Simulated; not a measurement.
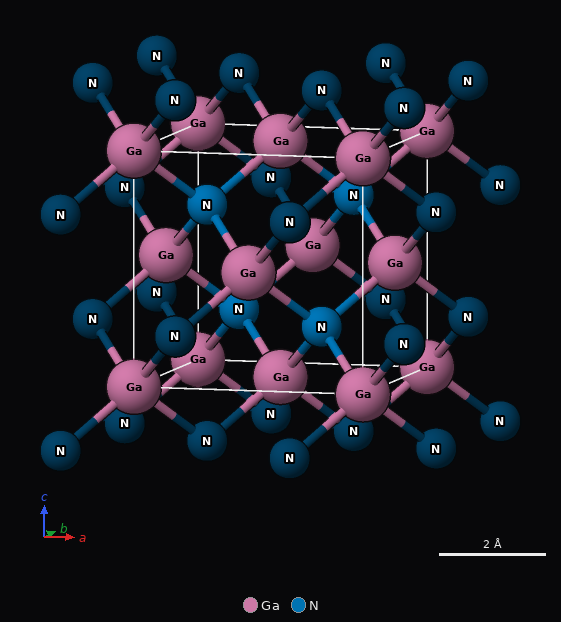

**Figure 1.** The input geometry (ball-and-stick view of the cell 4 times as large as that of the calculation, set on its symmetry axes, seen slightly off an axis; neighbours outside the cell are drawn fainter).

**Single-point calculation of GaN**

GaN (F-43m, 2 atoms in the cell), computed with DFT LDA, scalar-relativistic, plane waves, PAW, no spin polarisation.

The structure derives from a Materials Project entry.

The input
```yaml
crystal:
  lattice:
    - [0.0, 2.25350061, 2.25350061]
    - [2.25350061, 0.0, 2.25350061]
    - [2.25350061, 2.25350061, 0.0]
  atoms:
    - { symbol: Ga, position: [0.0, 0.0, 0.0] }
    - { symbol: "N", position: [0.25, 0.25, 0.25] }
basis:
  ecutwfc: 420
kpoints:
  mp_grid: { grid: [8, 8, 8] }
hamiltonian:
  xc: lda
scf:
  occupations: { method: gaussian, width: 0.1 }
output:
  forces: true
  stress: true
  eigenvalues: true
```

Machine: 8 threads of Intel Xeon @ 2.70GHz, 189 GiB of memory available, shared host.

Launch command:
```bash
dft run input.yaml --threads 8 --pin off --max-ram 20480MiB --backend cpu --events-out ev --progress --plain --runs-dir out
```

The program's output
```
Engine: dft, x86_64-unknown-linux-gnu
Pseudopotentials: kind: paw
Pseudopotential: Ga, paw, valence charge 13, recommended cutoff 420 eV (normal), Ga.paw
Pseudopotential: N, paw, valence charge 5, recommended cutoff 420 eV (normal), N.paw
Functional definition: SPW92
  exchange = slater_x
  correlation = pw_c
Crystal: 2 atoms, lattice volume = 22.888 Å³
Basis set: ecut = 420 eV, 459 PW (Γ)
Bands: 13, of which v1, the nominal top of the filled ones, is band 9 counted from 1 (8 counted from 0)
Symmetry: 24 space group operations
Space group: F-43m (ITA 216), of the structure as read, at distance tolerance 2.8e-5 Å
k-points: 29 of 512 (time reversal used)
Non-local potential: Ga, projectors of the file, l = 0: 2, l = 1: 2, l = 2: 3, l = 3: 1
Non-local potential: N, projectors of the file, l = 0: 2, l = 1: 2, l = 2: 1
PAW form: soft (Blöchl's): semilocal exchange-correlation on the pseudo side does not see the compensation charge
PAW frozen core: Ga, regenerated for the run's functional, and the local potential with it (the file was generated under x = pbe(κ = 0.804, μ = 0.2195149727645171), c = pbe(β = 0.06672455060314922))
PAW frozen core: N, regenerated for the run's functional, and the local potential with it (the file was generated under x = pbe(κ = 0.804, μ = 0.2195149727645171), c = pbe(β = 0.06672455060314922))
PAW one-centre angular grid: Ga, 590 points (default); XC on 64 Gauss nodes
PAW one-centre angular grid: N, 110 points (default); XC on 64 Gauss nodes
Initial density: superposition of atomic densities (neutral atoms: chi_scale 0, normalization atom), corrected by the library's trained network
Initial wavefunctions: pseudopotential atomic-orbital guess
Functional: x = slater, c = lda
SCF iter   1: F=—  HF=-4082.078108 eV  |F-HF|=—  |Δ(HF+E_count)|=         —  Δρ=1.32e-2  dr2=3.85e-2  ethr=1.77e-3  ⟨swp⟩=4.7  Hψ=1906  notcnv=0
preconditioner: auto → none  [insulator: Δε(μ)=1.625 eV  Ē_g=18.627 eV  σ=0.100 eV  W_gap=1.00  n_scr=8 (ndim 8)  ℏωp=32.9 eV  f_vac=0.001  D(μ)=0.00/eV (n_scr^D=0)  ε∞_Penn≈4.1]
SCF iter   2: F=—  HF=-4082.068339 eV  |F-HF|=—  |Δ(HF+E_count)|=   9.77e-3  Δρ=4.72e-3  dr2=5.41e-3  ethr=2.14e-4  ⟨swp⟩=1.0  Hψ=609  notcnv=0
SCF iter   3: F=—  HF=-4082.066908 eV  |F-HF|=—  |Δ(HF+E_count)|=   1.43e-3  Δρ=1.47e-3  dr2=1.85e-4  ethr=3.01e-5  ⟨swp⟩=2.7  Hψ=559  notcnv=0
SCF iter   4: F=—  HF=-4082.066752 eV  |F-HF|=—  |Δ(HF+E_count)|=   1.56e-4  Δρ=3.95e-4  dr2=1.06e-5  ethr=1.03e-6  ⟨swp⟩=2.1  Hψ=585  notcnv=0
SCF iter   5: F=—  HF=-4082.066747 eV  |F-HF|=—  |Δ(HF+E_count)|=   5.26e-6  Δρ=2.44e-5  dr2=6.80e-8  ethr=5.89e-8  ⟨swp⟩=2.7  Hψ=587  notcnv=0
SCF iter   6: F=-4082.066747 eV  HF=-4082.066747 eV  |F-HF|=1.21e-9  |Δ(HF+E_count)|=   8.11e-9  Δρ=4.05e-6  dr2=2.65e-9  ethr=3.78e-10  ⟨swp⟩=2.2  Hψ=1339  notcnv=0
SCF 1 converged in 6 iterations: F = -4082.066747 eV  dr2 = 2.65e-9
  greatest PAW one-centre occupation: 0.996 electrons in one spin orbital (limit 2), on the Ga atom at site 0 (counted from 0), in its partial waves of l = 2
SCF converged after 6 iterations
Free energy (F): -4082.066747 eV
Harris-Foulkes:  -4082.066747 eV  (|F-HF|=1.21e-9)
Internal energy: -4082.066747 eV  (E = F + TS)
E sigma→0 (E₀):  -4082.066747 eV
Fermi energy:    10.149509 eV
--- Per-component energies (eV) ---
  E_band       = -13.122019
  E_kinetic    = 246.494027
  E_local      = -1953.281162  (includes V_loc(G=0)·N_el)
  E_nonlocal   = 477.482924
  E_hartree    = 895.550129
  E_xc         = -127.671751
  E_vxc        = -133.990903  (∫ρ·V_xc dr)
  E_paw        = -2035.014605  (= ΣΔE_a)
  E_vpaw       = -440.928074  (= ΣTr[D̂ρ^β])
  E_aug_tail   = 0.000119  (compensation charges beyond the density's cutoff)
  E_ewald      = -1587.434952
  E_core_change = 1.808524  (= ΣΔE_core)
  E_smearing   = -0.000000  (= −TS)
  E_closure    = -0.000000  (closes the sum)
  Σ components = -4082.066747   (vs F -4082.066747, Δ=0.00e0)
--- Forces (eV/Å), atoms counted from 1 ---
  atom   1  Ga     0.00000000    -0.00000000     0.00000000
  atom   2  N     -0.00000000     0.00000000     0.00000000
  max |Σ_I F_I| component: 2.31e-17 eV/Å
--- Stress (GPa, compression-positive) ---
       -6.491194      -0.000000      -0.000000
        0.000000      -6.491194       0.000000
       -0.000000       0.000000      -6.491194
  P = ⅓ Tr σ = -6.4912 GPa (-64.912 kbar)
--- Band table (eV; the first three rows and the last of 29) ---
  k-point 0: bands = ["-6.5258", "-4.3060", "-4.3060", "-4.3060", "-3.9908", "-3.9908", "9.2804", "9.2804", "9.2804", "11.0124", "19.3981", "19.3981", "19.3981"]
  k-point 1: bands = ["-6.3580", "-4.2856", "-4.2856", "-4.2370", "-3.9925", "-3.9925", "7.7574", "9.1167", "9.1167", "12.1383", "18.6901", "19.6360", "19.6360"]
  k-point 2: bands = ["-5.9985", "-4.2458", "-4.2458", "-3.9861", "-3.9861", "-3.9062", "5.4112", "8.7529", "8.7529", "13.2880", "17.8914", "19.8642", "19.8642"]
  k-point 28: bands = ["-5.5415", "-4.1612", "-4.1350", "-3.9815", "-3.9803", "-1.8212", "3.4990", "5.5415", "5.5929", "15.4008", "17.5039", "19.4281", "20.1909"]
```

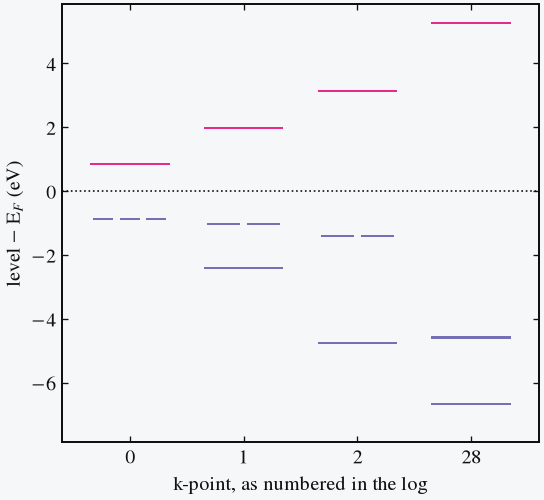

**Figure 2.** Kohn–Sham levels near the Fermi level (dotted) at the few k-points that the log prints; levels within 0.02 eV of each other stand side by side. Among these points the highest filled and lowest empty levels are 1.73 eV apart, which is the gap on the mesh.

Results in brief

| quantity | value |
| --- | --- |
| outcome | converged |
| space group (tolerance 0.01 Å) | F-43m (216) |
| electrons treated | 18 |
| free energy | −4082.0667 eV |
| Fermi energy | 10.150 eV |
| gap on the k-point mesh | 1.73 eV |
| pressure | −6.49 GPa |
| largest force (length of the vector) | under 0.001 eV/Å |
| wall time | 0.74 s (CPU time 2.2 s) |
| peak memory | 0.33 GiB |

Notes

The cell is under a tension of 6.5 GPa at this level, so it is not at its equilibrium volume.
